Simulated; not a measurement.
# Bands by layer and vacuum level of the (001) face of hcp Os (6-atom slab)

How far below the vacuum do the levels of the (001) face of hcp Os (6-atom slab) lie, and where along the normal do they sit? Spin–orbit coupling is left out of the bands unless a step names it.

Program: an electronic-structure code. Level of theory: DFT, PBEsol, plane-wave PAW, default files, scalar-relativistic. Results are calculated unless marked as measured.

## (1) Set-up

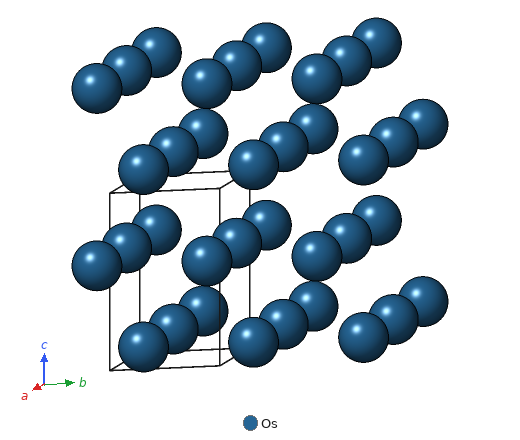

The cell as given, slightly off an axis (osmium blue). 3×3×2 cells are drawn.

Structure file:

```cif
data_structure
_symmetry_space_group_name_H-M 'P6_3/mmc'
_symmetry_Int_Tables_number 194
_cell_length_a 2.7341
_cell_length_b 2.7341
_cell_length_c 4.3197
_cell_angle_alpha 90.000
_cell_angle_beta 90.000
_cell_angle_gamma 120.000
_cell_volume 27.96
loop_
_atom_site_label
_atom_site_type_symbol
_atom_site_symmetry_multiplicity
_atom_site_Wyckoff_symbol
_atom_site_fract_x
_atom_site_fract_y
_atom_site_fract_z
_atom_site_occupancy
Os1 Os 2 c 0.66667 0.33333 0.75000 1
```

## (2) The crystal that the slab is cut from

The crystal itself, as given and without relaxation, is the reference for what the surface changes.

The input, input.yaml:

```yaml
crystal:
  lattice:
    - [2.7341, 0.0, 0.0]
    - [-1.36705, 2.3678000565, 0.0]
    - [0.0, 0.0, 4.3197]
  atoms:
    - { symbol: Os, position: [0.6666666667, 0.3333333333, 0.75] }
    - { symbol: Os, position: [0.3333333333, 0.6666666667, 0.25] }
kpoints:
  mp_grid: { grid: [12, 12, 6] }
scf:
  occupations: { method: fermi_dirac, width: 0.05 }
  n_extra_bands: 4
hamiltonian:
  xc: pbesol
  pseudopotentials: { kind: paw }
output:
  forces: true
  stress: true
```

Command:

```bash
dft run input.yaml --threads 8 --pin off --max-ram 23552MiB --backend cpu --events-out ev --progress --plain --runs-dir out
```

Numbers of over 12 decimals in the logs are rounded to 6 here.

The program printed:

```text
scf.n_extra_bands = 4 over 16 filled bands (N_el = 32.0): the run solves 20 bands
Engine: dft, aarch64-unknown-linux-gnu
Pseudopotentials: kind: paw
Pseudopotential: Os, paw, valence charge 16, recommended cutoff 420 eV (normal), Os.paw
Functional definition: PBEsol
  exchange = pbesol_x
  correlation = pbesol_c
Crystal: 2 atoms, lattice volume = 27.965 Å³
Basis set: ecut = 420 eV, 537 PW (Γ), exchange–correlation on 40×40×60 points (8 copies of the dense FFT grid, shifted against one another)
Bands: 20, of which v1, the nominal top of the filled ones, is band 16 counted from 1 (15 counted from 0)
Symmetry: 24 space group operations
Space group: P63/mmc (ITA 194), of the structure as read, at distance tolerance 3.0e-5 Å
k-points: 76 of 864
Non-local potential: Os, projectors of the file, l = 0: 3, l = 1: 2, l = 2: 2, l = 3: 1
PAW form: soft (Blöchl's): semilocal exchange-correlation on the pseudo side does not see the compensation charge
PAW frozen core: Os, regenerated for the run's functional, and the local potential with it (the file was generated under x = pbe(κ = 0.804, μ = 0.219515), c = pbe(β = 0.066725))
PAW one-centre angular grid: Os, 590 points (default); XC on 64 Gauss nodes
Initial density: superposition of atomic densities (neutral atoms: chi_scale 0, normalization atom), corrected by the library's trained network
Initial wavefunctions: pseudopotential atomic-orbital guess
Functional: x = pbesol(κ = 0.804, μ = 0.123457), c = pbesol(β = 0.046)
SCF iter   1: F=—  HF=-22502.122303 eV  |F-HF|=—  |Δ(HF+E_count)|=         —  Δρ=1.09e-2  dr2=1.60e-2  ethr=1.77e-3  ⟨swp⟩=4.9  Hψ=5984  notcnv=0
preconditioner: auto → none  [metal: Δε(μ)=0.044 eV  Ē_g=6.899 eV  σ=0.050 eV  W_gap=0.21  n_scr=8 (ndim 8)  ℏωp=28.1 eV  f_vac=0.000  D(μ)=1.24/eV (n_scr^D=8)  sad-step TF]
SCF iter   2: F=—  HF=-22502.121473 eV  |F-HF|=—  |Δ(HF+E_count)|=   8.30e-4  Δρ=6.18e-3  dr2=4.96e-3  ethr=5.01e-5  ⟨swp⟩=1.2  Hψ=2163  notcnv=0
SCF iter   3: F=—  HF=-22502.121133 eV  |F-HF|=—  |Δ(HF+E_count)|=   3.40e-4  Δρ=3.10e-4  dr2=1.70e-5  ethr=1.55e-5  ⟨swp⟩=2.0  Hψ=2084  notcnv=0
SCF iter   4: F=—  HF=-22502.121152 eV  |F-HF|=—  |Δ(HF+E_count)|=   1.87e-5  Δρ=5.03e-5  dr2=5.77e-7  ethr=5.31e-8  ⟨swp⟩=2.1  Hψ=2171  notcnv=0
iter 5 did not close the SCF: its close was put off for the readings that it lacked (scf_convergence_deferred on its scf_iter line)
SCF iter   5: F=-22502.121152 eV  HF=-22502.121152 eV  |F-HF|=4.41e-9  |Δ(HF+E_count)|=   1.62e-7  Δρ=6.69e-6  dr2=8.76e-9  ethr=1.80e-9  ⟨swp⟩=2.0  Hψ=2127  notcnv=0
SCF iter   6: F=-22502.121152 eV  HF=-22502.121152 eV  |F-HF|=1.56e-10  |Δ(HF+E_count)|=   1.94e-9  Δρ=1.32e-6  dr2=2.99e-10  ethr=2.74e-11  ⟨swp⟩=1.9  Hψ=4538  notcnv=0
SCF 1 converged in 6 iterations: F = -22502.121152 eV  dr2 = 2.99e-10
  greatest PAW one-centre occupation: 1.000 electrons in one spin orbital (limit 2), on the Os atom at site 1 (counted from 0), in its partial waves of l = 0
SCF converged after 6 iterations
Free energy (F): -22502.121152 eV
Harris-Foulkes:  -22502.121152 eV  (|F-HF|=1.56e-10)
Internal energy: -22502.111000 eV  (E = F + TS)
E sigma→0 (E₀):  -22502.116076 eV
Entropy (-TS):   -0.010152 eV (-5.076 meV/atom)
Fermi energy:    25.799619 eV
--- Per-component energies (eV) ---
  E_band       = -134.960920
  E_kinetic    = 1124.155336
  E_local      = -1570.703912  (includes V_loc(G=0)·N_el)
  E_nonlocal   = 2.598540
  E_hartree    = 650.455841
  E_xc         = -530.684774
  E_vxc        = -567.820279  (∫ρ·V_xc dr)
  E_paw        = -17759.847445  (= ΣΔE_a)
  E_vpaw       = -424.101847  (= ΣTr[D̂ρ^β])
  E_aug_tail   = -0.000170  (compensation charges beyond the density's cutoff)
  E_ewald      = -4418.580283
  E_core_change = 0.495866  (= ΣΔE_core)
  E_smearing   = -0.010152  (= −TS)
  E_closure    = -0.000000  (closes the sum)
  Σ components = -22502.121152   (vs F -22502.121152, Δ=0.00e0)
--- Forces (eV/Å), atoms counted from 1 ---
  atom   1  Os    -0.00000000     0.00000000     0.00000000
  atom   2  Os    -0.00000000    -0.00000000     0.00000000
  max |Σ_I F_I| component: 1.11e-16 eV/Å
--- Stress (GPa, compression-positive) ---
       -3.210499       0.000000       0.000000
        0.000000      -3.210499      -0.000000
        0.000000      -0.000000      -1.875078
  P = ⅓ Tr σ = -2.7654 GPa (-27.654 kbar)
```

Wall time 0.5 s (8 threads of Arm Neoverse V1, shared host); peak memory 0.33 GiB; 2.2 s of CPU time.

This step gave:

```
free energy             : -22502.1212 eV
energy at zero smearing : -22502.1161 eV
smearing term TS        : 0.01015 eV
Fermi energy            : 25.80 eV
symmetry operations     : 24
pressure                : -2.765 GPa
```

At -2.8 GPa the cell is away from the equilibrium volume of this level: left free, it would shrink.

## (3) Relaxation

System of this step: Os. The cell holds 6 atoms: 6 Os. Cell: a = 2.734 Å, b = 2.734 Å, c = 26.799 Å, α = 90.0°, β = 90.0°, γ = 120.0°. It derives from Os. How the cell was made: stoichiometric; both faces alike. Regions: L1, 1 atom (1 Os); L2, 1 atom (1 Os); L3, 1 atom (1 Os); mid, 1 atom (1 Os); rest, 2 atoms (2 Os). Vacuum lies along c.

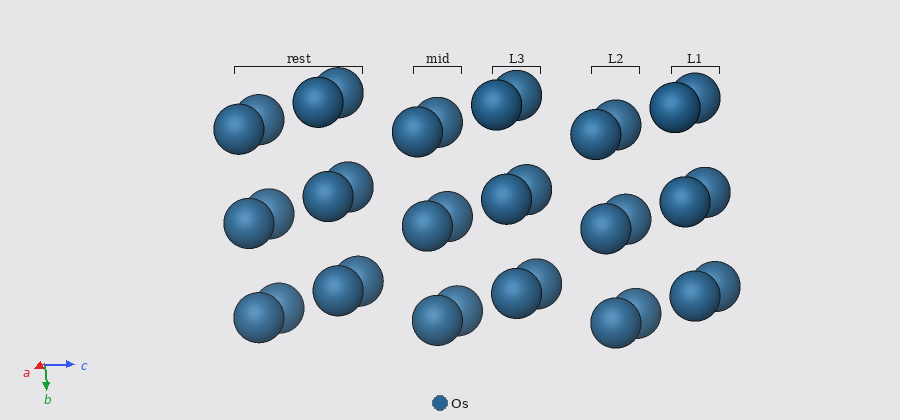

The cell of this step (osmium blue). 2×3×1 cells are drawn.

The cut or typed positions aren't at rest, and spectra shift with geometry, so the relaxation comes first. 2 atoms are held to stand for the bulk.

The input, input.yaml:

```yaml
crystal:
  lattice:
    - [2.7341, 0.0, 0.0]
    - [-1.36705, 2.3678000565, 0.0]
    - [0.0, 0.0, 26.79925]
  atoms:
    - { symbol: Os, position: [0.666666667, 0.333333333, 0.701484183] }
    - { symbol: Os, position: [0.333333333, 0.666666667, 0.62089051] }
    - { symbol: Os, position: [0.666666667, 0.333333333, 0.540296837] }
    - { symbol: Os, position: [0.333333333, 0.666666667, 0.459703163] }
    - { symbol: Os, position: [0.666666667, 0.333333333, 0.37910949] }
    - { symbol: Os, position: [0.333333333, 0.666666667, 0.298515817] }
kpoints:
  mp_grid: { grid: [12, 12, 1] }
scf:
  occupations: { method: fermi_dirac, width: 0.05 }
  n_extra_bands: 8
hamiltonian:
  xc: pbesol
  pseudopotentials: { kind: paw }
output:
  forces: true
  write_potential: true
  volumetric_format: []
relax:
  f_tol: 0.03
  max_steps: 45
  constraints: [{ sites: [2, 3] }]
```

The program printed:

```text
[...]
Crystal: 6 atoms, lattice volume = 173.493 Å³
Basis set: ecut = 420 eV, 3419 PW (Γ), exchange–correlation on 40×40×360 points (8 copies of the dense FFT grid, shifted against one another)
Bands: 56, of which v1, the nominal top of the filled ones, is band 48 counted from 1 (47 counted from 0)
Symmetry: 12 space group operations
[...]
k-points: 19 of 144
[...]
SCF iter   1: F=—  HF=-67503.545265 eV  |F-HF|=—  |Δ(HF+E_count)|=         —  Δρ=8.22e-3  dr2=4.57e-1  ethr=1.77e-3  ⟨swp⟩=8.9  Hψ=5135  notcnv=0
[...]
SCF iter   6: F=-67503.534992 eV  HF=-67503.534991 eV  |F-HF|=6.26e-7  |Δ(HF+E_count)|=   1.38e-6  Δρ=3.38e-5  dr2=2.62e-6  ethr=2.34e-8  ⟨swp⟩=13.8  Hψ=10111  notcnv=0
SCF 1 converged in 6 iterations: F = -67503.534992 eV  dr2 = 2.62e-6
[...]
relax step   1: F+E_penalty+E_count = -67503.53499155 eV  Δ(F+E_penalty+E_count) = +0.000e0 eV  max|allowed force component| = 1.240e0 eV/Å  Δτ_max = 0.0000 Å  (6 SCF iters, dr2 threshold 2.25e-5 eV, accepted)
[...]
iter 1 solved again at ethr=2.04e-3 eV; its pass at ethr=3.10e-3 eV (dr2=1.96e0 eV) is discarded
[...]
SCF iter   7: F=-67503.466527 eV  HF=-67503.466527 eV  |F-HF|=1.28e-7  |Δ(HF+E_count)|=   7.81e-6  Δρ=3.18e-5  dr2=2.41e-6  ethr=2.22e-8  ⟨swp⟩=13.7  Hψ=9905  notcnv=0
SCF 2 converged in 7 iterations: F = -67503.466527 eV  dr2 = 2.41e-6
relax step   2: F+E_penalty+E_count = -67503.46652701 eV  Δ(F+E_penalty+E_count) = +6.846e-2 eV  max|allowed force component| = 1.919e0 eV/Å  Δτ_max = 0.1974 Å  (7 SCF iters, dr2 threshold 9.60e-5 eV, rejected (line search))
[...]
SCF iter   8: F=-67503.649547 eV  HF=-67503.649547 eV  |F-HF|=8.21e-9  |Δ(HF+E_count)|=   5.73e-7  Δρ=3.30e-6  dr2=3.55e-8  ethr=1.04e-10  ⟨swp⟩=12.1  Hψ=8961  notcnv=0
SCF 3 converged in 8 iterations: F = -67503.649547 eV  dr2 = 3.55e-8
relax step   3: F+E_penalty+E_count = -67503.64954695 eV  Δ(F+E_penalty+E_count) = -1.146e-1 eV  max|allowed force component| = 2.946e-1 eV/Å  Δτ_max = 0.0967 Å  (8 SCF iters, accepted)
[...]
relax step   4: F+E_penalty+E_count = -67503.65214312 eV  Δ(F+E_penalty+E_count) = -2.596e-3 eV  max|allowed force component| = 8.696e-2 eV/Å  Δτ_max = 0.0205 Å  (5 SCF iters, dr2 threshold 5.42e-6 eV, accepted)
SCF iter   1: F=—  HF=-67503.653328 eV  |F-HF|=—  |Δ(HF+E_count)|=         —  Δρ=8.06e-4  dr2=5.27e-3  ethr=3.34e-5  ⟨swp⟩=2.2  Hψ=1951  notcnv=0  defer=21
[...]
SCF iter   6: F=-67503.653018 eV  HF=-67503.653018 eV  |F-HF|=5.64e-8  |Δ(HF+E_count)|=   3.94e-7  Δρ=4.20e-6  dr2=5.12e-8  ethr=1.04e-10  ⟨swp⟩=12.1  Hψ=8964  notcnv=0
SCF 5 converged in 6 iterations: F = -67503.653018 eV  dr2 = 5.12e-8
relax step   5: F+E_penalty+E_count = -67503.65301798 eV  Δ(F+E_penalty+E_count) = -8.749e-4 eV  max|allowed force component| = 1.095e-3 eV/Å  Δτ_max = 0.0083 Å  (6 SCF iters, accepted)
NSCF: frozen V_eff on 19 k-points
the search or the solves at the SCF's close seem to have found levels that the self-consistency loop had missed (the run counts 1). By its estimate they hold under 1e-12 electrons; where the run keeps them, the occupations were computed again with them
WARN: The output density's exchange-correlation potential varies sharply where the density is thin. Do not read a vacuum level from v_tot or v_xc, or from such a field of the output density. On a cell that repeats whose density bears no net charge and no dipole along the vacuum's axis use v_es (v_loc + v_h of the components); under efield.dipole_correction with no amplitude use v_es + v_field, which holds any externa [...]
SCF converged after 6 iterations
Free energy (F): -67503.653018 eV
[...]
Internal energy: -67503.617755 eV  (E = F + TS)
E sigma→0 (E₀):  -67503.635387 eV
Entropy (-TS):   -0.035263 eV (-5.877 meV/atom)
Fermi energy:    9.737281 eV
[...]
--- Forces (eV/Å), atoms counted from 1 ---
  atom   1  Os    -0.00000000    -0.00000000     0.00109452
  atom   2  Os    -0.00000000     0.00000000    -0.00002281
  atom   3  Os     0.00000000    -0.00000000     0.38841646
  atom   4  Os    -0.00000000     0.00000000    -0.38841646
  atom   5  Os    -0.00000000    -0.00000000     0.00002281
  atom   6  Os     0.00000000     0.00000000    -0.00109452
  max |Σ_I F_I| component: 1.85e-17 eV/Å
--- Band table (eV; the first three rows and the last of 19) ---
  k-point 0: bands = [... 44 lower, 7.3912, 7.3912, 7.8539, 8.5047, 8.5047, 9.2881, 9.2881, 9.5693, ... 4 higher]
  k-point 1: bands = [... 44 lower, 7.4473, 7.5908, 7.8856, 8.3318, 8.4267, 8.9297, 9.2149, 9.2163, ... 4 higher]
  k-point 2: bands = [... 44 lower, 7.6479, 7.8372, 7.9670, 8.1671, 8.3903, 8.6336, 9.0321, 9.2215, ... 4 higher]
  k-point 18: bands = [... 44 lower, 8.2586, 8.8489, 10.1268, 10.7498, 10.7498, 11.2744, 11.2744, 11.3236, ... 4 higher]
--- Relaxed structure (5 steps of the walk, 4 accepted, 0 SCFs on fresh bases) ---
  F+E_penalty+E_count = -67503.65301798 eV   max|allowed force component| = 1.095e-3 eV/Å
  atoms:
    - { symbol: Os, position: [0.666667, 0.333333, 0.697823] }
    - { symbol: Os, position: [0.333333, 0.666667, 0.620538] }
    - { symbol: Os, position: [0.666667, 0.333333, 0.540296837] }
    - { symbol: Os, position: [0.333333, 0.666667, 0.459703163] }
    - { symbol: Os, position: [0.666667, 0.333333, 0.379462] }
    - { symbol: Os, position: [0.333333, 0.666667, 0.302177] }
```

Run time: 7.6 s. Hardware: 8 threads; peak memory 0.75 GiB.

Step by step:

```csv
step,energy less that of the first step (eV),largest force component (eV/Å)
1,0.0000,1.2395
2,0.0685,1.9189
3,-0.1146,0.2946
4,-0.1172,0.0870
5,-0.1180,0.0011
```

Relaxation step 2 was tried and not accepted.

Forces are held to the 12 operations that the run works with; a distortion that breaks them can't arise in this run.

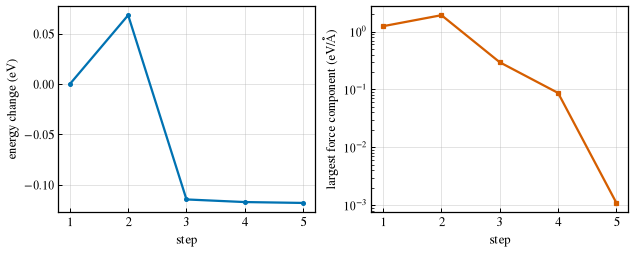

Energy and largest force along the relaxation.

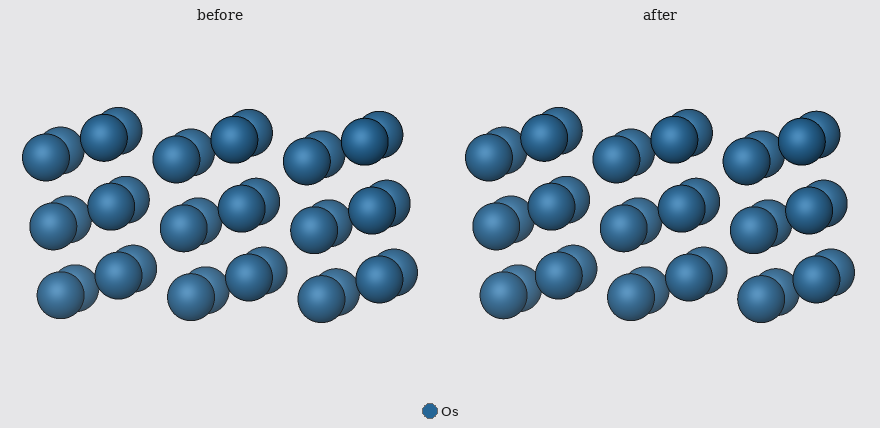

The structure before and after the relaxation, drawn at the same scale.

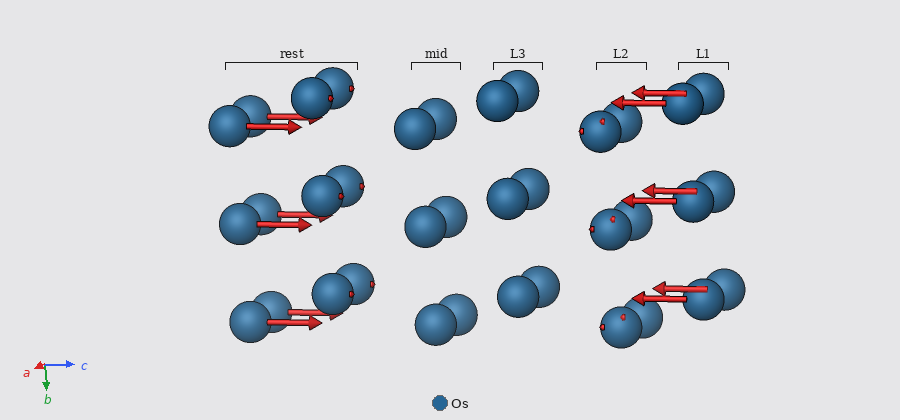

Displacements in the relaxation, exaggerated; the longest in the cell stands for 0.10 Å. 2×3×1 cells are drawn.

The atoms that moved most (Å):

```csv
atom,dx,dy,dz,length
Os6,0.000,0.000,0.098,0.098
Os1,0.000,0.000,-0.098,0.098
Os5,0.000,0.000,0.009,0.009
Os2,0.000,0.000,-0.009,0.009
```

Final coordinates:

```cif
data_structure
_symmetry_space_group_name_H-M 'P 1'
_symmetry_Int_Tables_number 1
_cell_length_a 2.7341
_cell_length_b 2.7341
_cell_length_c 26.7993
_cell_angle_alpha 90.000
_cell_angle_beta 90.000
_cell_angle_gamma 120.000
_cell_volume 173.49
loop_
_atom_site_label
_atom_site_type_symbol
_atom_site_fract_x
_atom_site_fract_y
_atom_site_fract_z
_atom_site_occupancy
Os1 Os 0.66667 0.33333 0.69782 1
Os2 Os 0.33333 0.66667 0.62054 1
Os3 Os 0.66667 0.33333 0.54030 1
Os4 Os 0.33333 0.66667 0.45970 1
Os5 Os 0.66667 0.33333 0.37946 1
Os6 Os 0.33333 0.66667 0.30218 1
```

This step gave:

```
free energy               : -67503.6530 eV
energy at zero smearing   : -67503.6354 eV
smearing term TS          : 0.03526 eV
Fermi energy              : 9.737 eV
symmetry operations       : 12
work function, upper face : 5.476 eV
work function, lower face : 5.476 eV
```

The relaxation ends 20 meV an atom lower, with a largest force component of 0.0011 eV/Å on the free atoms.

(Part 1 of 3 ends here.)

[Logs are printed without paths, hosts, clocks, repeated set-up lines and the standing remarks that a program may print on its own settings, such as how far it seeks lower states.]

[Hosts, paths, dates, database ids (printed as entryN), source tags and the programs' standing remarks are cut or masked in the printed files.]

[Maps of the electrostatic potential energy from the program leave out the sawtooth potential of an applied field or a dipole correction, so their vacuum need not be flat; work functions include it.]
